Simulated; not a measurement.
# Glassy 96GeO2-4CaO (mol %) (71 atoms) under strain: runs compared

Aim: relax glassy 96GeO2-4CaO (mol %) (71 atoms), then change its volume and shape to read moduli from the stress.

Computed with an electronic-structure code: Kohn-Sham DFT, PBE, PAW (set soft_2), plane waves.

## (1) The cell as built

The cell holds 71 atoms: 23 Ge, 1 Ca and 47 O. Its edges and angles: a = 10.460 Å, b = 10.460 Å, c = 10.460 Å, α = 90.0°, β = 90.0°, γ = 90.0°. 71 atoms (23 Ge, 1 Ca, 47 O) placed at random at 3.67 g/cm³, melted at 4000 K for 10 ps at fixed volume with the Morse and Coulomb pair potential with partial charges (Pedone, Malavasi, Menziani, Cormack and Segre, J. Phys. Chem. B 110, 11780 (2006)). Quenched from 2500 K to 300 K at 500 K/ps and fixed volume, held 10 ps at zero pressure.

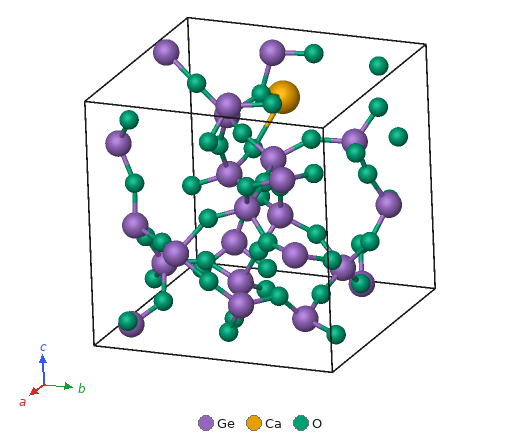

The cell as built. Bonds to atoms that aren't drawn are left out.

Limits known from the start: The quench rate of 500 K/ps far exceeds what a furnace or splat quench reaches, so expect more defects and frozen-in strain than in a real sample. The network of bonds at the start is that of the classical potential that made the cell, and needn't be the one that DFT or experiment would give. Sampling is at Γ alone.

## (2) The reference run

The reference is a single point at the end of the relaxation.

Every strained cell starts from the geometry of this run, and its atoms are relaxed with the cell held.

Its input, with most atom lines left out:

```yaml
crystal:
  lattice:
    - [10.23255, -0.11476, -0.14746]
    - [-0.11476, 10.24983, 0.08869]
    - [-0.14746, 0.08869, 10.28325]
  atoms:
    - { symbol: Ge, position: [0.52206, 0.60664, 0.65873] }
    - { symbol: Ge, position: [0.38585, 0.5371, 0.37814] }
    - { symbol: Ge, position: [0.0938, 0.19773, 0.11906] }
    - { symbol: Ge, position: [0.79157, 0.08971, 0.41722] }
    - { symbol: Ge, position: [0.59356, 0.11457, 0.17519] }
    - { symbol: Ge, position: [0.95532, 0.79593, 0.76436] }
    - { symbol: Ge, position: [0.21105, 0.44199, 0.97509] }
    [... atom lines 8 to 71 left out ...]
kpoints:
  mp_grid: { grid: [1, 1, 1] }
hamiltonian:
  xc: pbe
scf:
  occupations: { method: fermi_dirac, width: 0.05 }
output:
  forces: true
  stress: true
  populations: intrinsic
  dos:
    method: { smearing: { sigma: 0.1 } }
    de: 0.1
    projected: { site_lists: { Ca: [Ca], Ge: [Ge], O: [O] } }
  eigenvalues: true
  write_density: true
  write_potential: true
  volumetric_format: npy
  elf: true
```

```
free energy per atom   : -1792.4728 eV/atom
r.m.s. force component : 0.00593 eV/Å
pressure               : -0.01516 GPa
```

Filled and empty levels are parted by 2.14 eV (at Γ alone); a semilocal functional tends to put such gaps too low. In a disordered cell it changes from sample to sample, and tail or defect levels can set it.

## (3) The runs

Each row is one run, on 4 threads of Arm Neoverse V2, shared host. The free energy is the program's total, comparable only between runs with the same functional, potentials and atoms.

```csv
run,atoms,outcome,"ionic steps, all passes",free energy (eV),time,host memory (GiB)
Single point at the start,71,converged,-,-127255.406,13 s,1.5
Cell and atoms relaxed,71,converged,20,-127265.569,3.4 min,1.5
Single point at the relaxed geometry,71,converged,-,-127265.569,17 s,1.4
Volume -3 %,71,converged,12,-127265.513,2.3 min,1.4
Volume +3 %,71,converged,7,-127265.458,83 s,1.5
Volume -6 %,71,converged,13,-127265.152,2.3 min,1.4
Volume +6 %,71,converged,29,-127265.510,5.5 min,1.5
Volume -10 %,71,converged,14,-127264.224,2.3 min,1.4
Stretched by 1 % along x,71,converged,3,-127265.537,33 s,1.4
Compressed by 1 % along x,71,converged,4,-127265.545,45 s,1.4
Sheared by 2 % in xy,71,converged,4,-127265.534,42 s,1.4
```

In some runs the program notes that the SCF threshold is loose for the stress.

## (4) Pressure against volume

Atoms are relaxed at each volume, in the scaled cell.

```csv
volume change (%),volume (Å³/atom),energy change (meV/atom),pressure (GPa),largest move on relaxing (Å),bonds,gap (eV)
-10,13.666,18.94,4.62,0.69,-,2.30
-6,14.273,5.87,2.50,0.71,-,2.29
-3,14.729,0.79,1.20,0.78,-,2.24
+0,15.184,0.00,-0.02,-,-,2.14
+3,15.640,1.56,-1.05,0.16,-,2.04
+6,16.095,0.83,-1.19,1.32,-,1.92
```

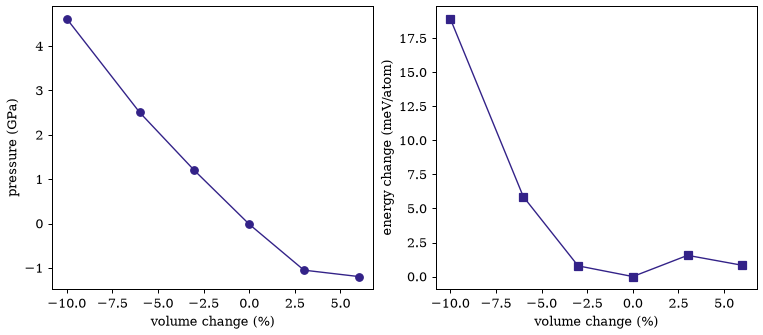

Pressure and energy against volume.

## (5) Uniaxial strain and shear

Stress (GPa, compression positive) less that of the relaxed cell, atoms relaxed:

```csv
strain,xx,yy,zz,xy,energy change (meV/atom)
stretched by 1 % along x,-0.839,-0.270,-0.337,-0.021,0.45
compressed by 1 % along x,0.721,0.243,0.265,0.018,0.34
sheared by 2 % in xy,-0.054,0.060,0.049,-0.489,0.49
```

## (6) Findings

The bulk modulus, from the slope of pressure against ln V over the three points nearest the relaxed volume, is 37.4 GPa; a quadratic over all points gives a pressure derivative of about 8.2. At -10 %, -6 %, -3 % and +6 % some atom moved by over 0.5 Å on relaxing, so those points may sit in another local minimum. The curvature of the energy over the same three points gives 27.5 GPa instead, so stress and energy disagree and the modulus is uncertain by that much. The gap goes from 2.30 eV at the smallest volume to 1.92 eV at the largest, -2.4 eV per unit of ln V by a straight line, on the run's k-points. In the Cartesian axes of the cell, finite differences give C11 = 78.0, C12 = 25.7, C13 = 30.1 and C66 = 24.4 GPa (the shear of 2 % is the engineering strain, εxy = 0.01). The mean of C11, C12 and C13, which equals the bulk modulus in a cubic or isotropic solid, is 44.6 GPa: it lies 19 % over the bulk modulus from the volumes. For an isotropic solid C66 would equal (C11 − C12)/2 = 26.2 GPa; so small a sample needn't be isotropic, and C66 rests on one shear. With the bulk modulus and C66 as K and G, Young's modulus would be about 60 GPa and Poisson's ratio 0.23.

Caveats: Strains are finite and relaxations stop at the force tolerance of the input, which can leave moduli too stiff; they are those of a static cell at zero temperature. Volumes are changed with the cell's shape held, so in an anisotropic solid the modulus lies over the one under free hydrostatic load. The program notes that the SCF threshold of the relaxations is loose for the stress.

The DFT runs together took 20 min of wall time.

[Logs are printed without paths, hosts, clocks, repeated set-up lines and the standing remarks that a program may print on its own settings, such as how far it seeks lower states.]

[Hosts, paths, dates, database ids (printed as entryN), source tags and the programs' standing remarks are cut or masked in the printed files.]
